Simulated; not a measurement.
## Single-point calculation of Zr$_{2}$N

Zr$_{2}$N (Pnnm, 6 atoms in the cell), computed with DFT, r2SCAN, plane waves, PAW, no spin polarisation.

The structure derives from a Materials Project entry. Figures and captions count atoms from 1; the log counts them from 0 in places.

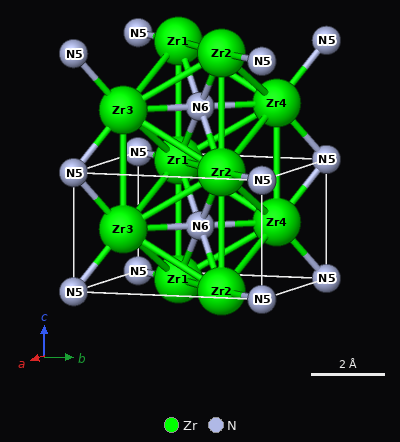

The input geometry (ball-and-stick view of the cell of the calculation, repeated 1 × 1 × 2, seen slightly off an axis; atoms are numbered from 1 in the order of the input). Near neighbours in the crystal (not all of them lie inside the picture): Zr has 3 N at 2.27 Å and 11 Zr at 3.11 to 3.30 Å; N has 6 Zr at 2.27 Å.

## The input
```yaml
crystal:
  lattice:
    - [5.3087114055, 0.0, 0.0]
    - [0.0, 5.5041099595, 0.0]
    - [0.0, 0.0, 3.3007846026]
  atoms:
    - { symbol: Zr, position: [0.2820030687, 0.3109389679, 0.0] }
    - { symbol: Zr, position: [0.7179969313, 0.6890610321, 0.0] }
    - { symbol: Zr, position: [0.7820030687, 0.1890610321, 0.5] }
    - { symbol: Zr, position: [0.2179969313, 0.8109389679, 0.5] }
    - { symbol: "N", position: [0.0, 0.0, 0.0] }
    - { symbol: "N", position: [0.5, 0.5, 0.5] }
  symmetry: { detect: false }
basis:
  ecutwfc: 500
kpoints:
  mp_grid: { grid: [8, 8, 12] }
hamiltonian:
  xc: r2scan
scf:
  occupations: { method: gaussian, width: 0.1 }
output:
  forces: true
  eigenvalues: true
  stress: true
```

Launched with:
```bash
dft run input.yaml --threads 1 --pin off --max-ram 2560MiB --backend cpu --events-out ev --progress --plain --runs-dir out
```

## Log
```
Engine: dft, aarch64-unknown-linux-gnu
Pseudopotentials: kind: paw
Pseudopotential: Zr, paw, valence charge 12, recommended cutoff 500 eV (meta_gga), Zr.paw
Pseudopotential: N, paw, valence charge 5, recommended cutoff 500 eV (meta_gga), N.paw
Functional definition: r2SCAN
  parameter k0 = 0.174
  parameter k1 = 0.065
  parameter a1 = 4.9479
  exchange = r2scan_x(k0 = k0, k1 = k1, a1 = a1)
  correlation = r2scan_c
Crystal: 6 atoms, lattice volume = 96.448 Å³
Basis set: ecut = 500 eV, 2431 PW (Γ), exchange–correlation on 160×180×100 points (64 copies of the dense FFT grid, shifted against one another)
Bands: 35, of which v1, the nominal top of the filled ones, is band 29 counted from 1 (28 counted from 0)
Symmetry: 1 space group operations
k-points: 388 of 768 (time reversal used)
Non-local potential: Zr, projectors of the file, l = 0: 3, l = 1: 2, l = 2: 2, l = 3: 2
Non-local potential: N, projectors of the file, l = 0: 2, l = 1: 2, l = 2: 1
PAW form: soft (Blöchl's): semilocal exchange-correlation on the pseudo side does not see the compensation charge
PAW frozen core: Zr, regenerated for the run's functional (the file was generated under x = pbe(κ = 0.804, μ = 0.2195149727645171), c = pbe(β = 0.06672455060314922))
PAW frozen core: N, regenerated for the run's functional (the file was generated under x = pbe(κ = 0.804, μ = 0.2195149727645171), c = pbe(β = 0.06672455060314922))
PAW one-centre angular grid: Zr, 590 points (default); XC on 160 Gauss nodes
PAW one-centre angular grid: N, 302 points (default); XC on 160 Gauss nodes
Initial density: superposition of atomic densities (neutral atoms: chi_scale 0, normalization atom), corrected by the library's trained network
Initial wavefunctions: pseudopotential atomic-orbital guess
Functional: x = r2scan, c = r2scan; τ floored in thin density (d = 2e-4 eV/Å³)
SCF iter   1: F=—  HF=-17557.884591 eV  |F-HF|=—  |Δ(HF+E_count)|=         —  Δρ=1.58e-2  dr2=3.12e-1  dr2_τ=2.77e-1  ethr=1.77e-3  ⟨swp⟩=4.8  Hψ=54913  notcnv=0  defer=1
preconditioner: auto → Kerker (q_TF=auto, 2.507 Å⁻¹)  [metal: Δε(μ)=0.009 eV  Ē_g=7.257 eV  σ=0.100 eV  W_gap=0.05  n_scr=22 (ndim 8)  ℏωp=19.3 eV  f_vac=0.000  D(μ)=2.53/eV (n_scr^D=10)]
SCF iter   2: F=—  HF=-17558.051964 eV  |F-HF|=—  |Δ(HF+E_count)|=   1.67e-1  Δρ=7.76e-3  dr2=5.55e-2  dr2_τ=5.39e-3  ethr=5.38e-4  ⟨swp⟩=2.0  Hψ=23615  notcnv=0  defer=441
SCF iter   3: F=—  HF=-17558.051284 eV  |F-HF|=—  |Δ(HF+E_count)|=   6.80e-4  Δρ=2.92e-3  dr2=5.84e-3  dr2_τ=3.95e-4  ethr=9.57e-5  ⟨swp⟩=2.1  Hψ=18343  notcnv=0  defer=441
SCF iter   4: F=—  HF=-17558.052608 eV  |F-HF|=—  |Δ(HF+E_count)|=   1.32e-3  Δρ=8.02e-4  dr2=7.09e-4  dr2_τ=4.64e-5  ethr=1.01e-5  ⟨swp⟩=2.4  Hψ=20135  notcnv=0  defer=441
SCF iter   5: F=—  HF=-17558.052693 eV  |F-HF|=—  |Δ(HF+E_count)|=   8.51e-5  Δρ=3.32e-4  dr2=1.57e-4  dr2_τ=8.96e-6  ethr=1.22e-6  ⟨swp⟩=2.0  Hψ=18363  notcnv=0  defer=441
SCF iter   6: F=—  HF=-17558.052662 eV  |F-HF|=—  |Δ(HF+E_count)|=   3.09e-5  Δρ=6.00e-5  dr2=6.33e-6  dr2_τ=5.80e-8  ethr=2.71e-7  ⟨swp⟩=2.0  Hψ=17160  notcnv=0  defer=441
SCF iter   7: F=—  HF=-17558.052660 eV  |F-HF|=—  |Δ(HF+E_count)|=   1.60e-6  Δρ=1.74e-5  dr2=4.46e-7  dr2_τ=1.50e-8  ethr=1.09e-8  ⟨swp⟩=2.0  Hψ=20540  notcnv=0  defer=441
SCF iter   8: F=-17558.052660 eV  HF=-17558.052660 eV  |F-HF|=1.52e-8  |Δ(HF+E_count)|=   4.53e-8  Δρ=4.49e-6  dr2=2.12e-8  dr2_τ=3.56e-9  ethr=1.72e-10  ⟨swp⟩=10.5  Hψ=52151  notcnv=0
SCF 1 converged in 8 iterations: F = -17558.052660 eV  dr2 = 2.12e-8
  greatest PAW one-centre occupation: 0.990 electrons in one spin orbital (limit 2), on the Zr atom at site 0 (counted from 0), in its partial waves of l = 1
```

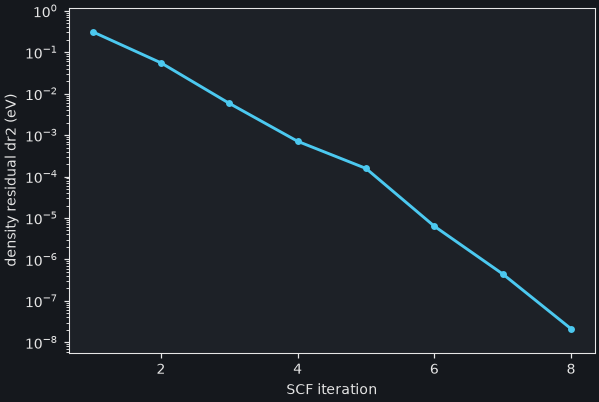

Convergence of the self-consistent field: density residual dr2 against the SCF iteration. The residual falls at every step.

```
SCF converged after 8 iterations
Free energy (F): -17558.052660 eV
Harris-Foulkes:  -17558.052660 eV  (|F-HF|=1.52e-8)
Internal energy: -17558.040196 eV  (E = F + TS)
E sigma→0 (E₀):  -17558.046428 eV
Entropy (-TS):   -0.012464 eV (-2.077 meV/atom)
Fermi energy:    15.055053 eV
--- Per-component energies (eV) ---
  E_band       = -327.651601
  E_kinetic    = 1597.978970
  E_local      = -2719.387576  (includes V_loc(G=0)·N_el)
  E_nonlocal   = 403.171468
  E_hartree    = 854.896253
  E_xc         = -745.934480
  E_vxc        = -1018.258684  (∫ρ·V_xc dr)
  E_paw        = -12139.728755  (= ΣΔE_a)
  E_vpaw       = -360.232297  (= ΣTr[D̂ρ^β])
  E_aug_tail   = 0.000067  (compensation charges beyond the density's cutoff)
  E_vtau       = 59.283000  (kinetic-family band-sum trace: ∫τ·v_τ [+ j·A + Jᵃ·Aᵃ] dr)
  E_ewald      = -4808.318049
  E_core_change = -0.718096  (= ΣΔE_core)
  E_smearing   = -0.012464  (= −TS)
  E_closure    = 0.000000  (closes the sum)
  Σ components = -17558.052660   (vs F -17558.052660, Δ=0.00e0)
--- Forces (eV/Å), atoms counted from 1 ---
  atom   1  Zr     0.00001322     0.00015240     0.00000002
  atom   2  Zr    -0.00001348    -0.00015141     0.00000000
  atom   3  Zr    -0.00012280    -0.00002616     0.00000002
  atom   4  Zr     0.00012309     0.00002513    -0.00000000
  atom   5  N     -0.00000029     0.00000056     0.00000000
  atom   6  N      0.00000024    -0.00000050     0.00000000
  max |Σ_I F_I| component: 4.15e-8 eV/Å
--- Stress (GPa, compression-positive) ---
        1.507603       0.000023      -0.000000
        0.000023       0.003413       0.000000
       -0.000000       0.000000      -0.001008
  P = ⅓ Tr σ = 0.5033 GPa (5.033 kbar)
--- Band table (eV; the first three rows and the last of 388) ---
  k-point 0: bands = ["-35.3806", "-35.2373", "-35.2263", "-35.1741", "-13.6078", "-13.0164", "-12.9187", "-12.8965", "-12.6624", "-12.4907", "-12.3991", "-12.3787", "-12.2633", "-12.2566", "-12.2497", "-12.2455", "-1.2521", "0.2741", "8.9216", "9.0264", "9.6837", "10.5940", "10.8723", "11.0019", "11.5387", "13.0397", "15.2058", "15.9256", "15.9814", "16.0155", "16.1235", "16.5484", "16.5987", "16.7775", "17.4890"]
  k-point 1: bands = ["-35.3745", "-35.2346", "-35.2240", "-35.1749", "-13.5869", "-13.0012", "-12.9048", "-12.8824", "-12.6879", "-12.5030", "-12.4336", "-12.4120", "-12.3110", "-12.2618", "-12.2561", "-12.2536", "-1.2089", "0.2597", "9.0290", "9.1334", "9.5638", "10.6062", "10.8707", "11.1788", "11.4533", "13.1419", "15.0999", "15.4710", "15.5610", "15.6126", "16.2214", "16.6982", "16.9566", "17.2704", "17.5797"]
  k-point 2: bands = ["-35.3572", "-35.2272", "-35.2176", "-35.1780", "-13.5274", "-12.9576", "-12.8651", "-12.8418", "-12.7531", "-12.5462", "-12.5235", "-12.4998", "-12.4298", "-12.2838", "-12.2814", "-12.2776", "-1.0908", "0.2120", "9.3183", "9.3525", "9.4179", "10.6348", "10.8621", "11.2214", "11.5859", "13.4214", "14.7502", "14.8285", "14.8559", "15.1749", "16.5011", "17.1306", "17.1959", "17.7182", "17.7826"]
  k-point 387: bands = ["-35.2322", "-35.2322", "-35.1999", "-35.1999", "-13.4056", "-13.4056", "-13.1142", "-13.1142", "-12.5172", "-12.5172", "-12.5105", "-12.5105", "-12.4924", "-12.4924", "-12.3661", "-12.3661", "-0.4297", "-0.4296", "9.9048", "9.9049", "10.0516", "10.0517", "10.3969", "10.3970", "13.4276", "13.4276", "14.2622", "14.2622", "14.7733", "14.7733", "16.2838", "16.2838", "17.7304", "17.7304", "19.1470"]
```

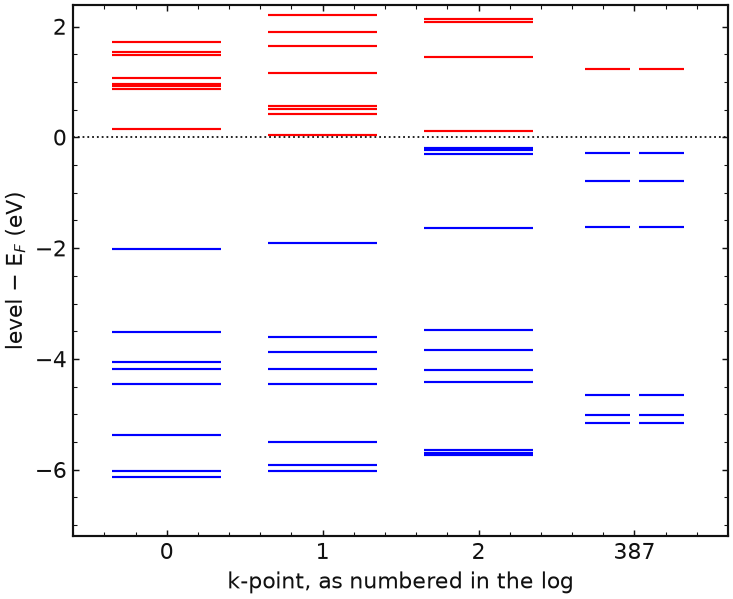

Kohn–Sham levels near the Fermi level (dotted) at the few k-points that the log prints; levels within 0.02 eV of each other stand side by side. The system is metallic on the full mesh.

## Key numbers

| quantity | value |
| --- | --- |
| outcome | converged |
| space group (tolerance 0.01 Å) | Pnnm (58) |
| electrons treated | 58 |
| free energy | −17558.0527 eV |
| Fermi energy | 15.055 eV |
| gap on the k-point mesh | none (metallic) |
| pressure | 0.50 GPa |
| largest force (length of the vector) | under 0.001 eV/Å |
| hardware | 1 thread of Arm Neoverse V2, 24 GiB of memory available, shared host |
| wall time | 4.2 min |
| peak memory | 1.4 GiB |

## Remarks

Settings chosen away from the usual ones: crystal.symmetry set to {"detect": false}.
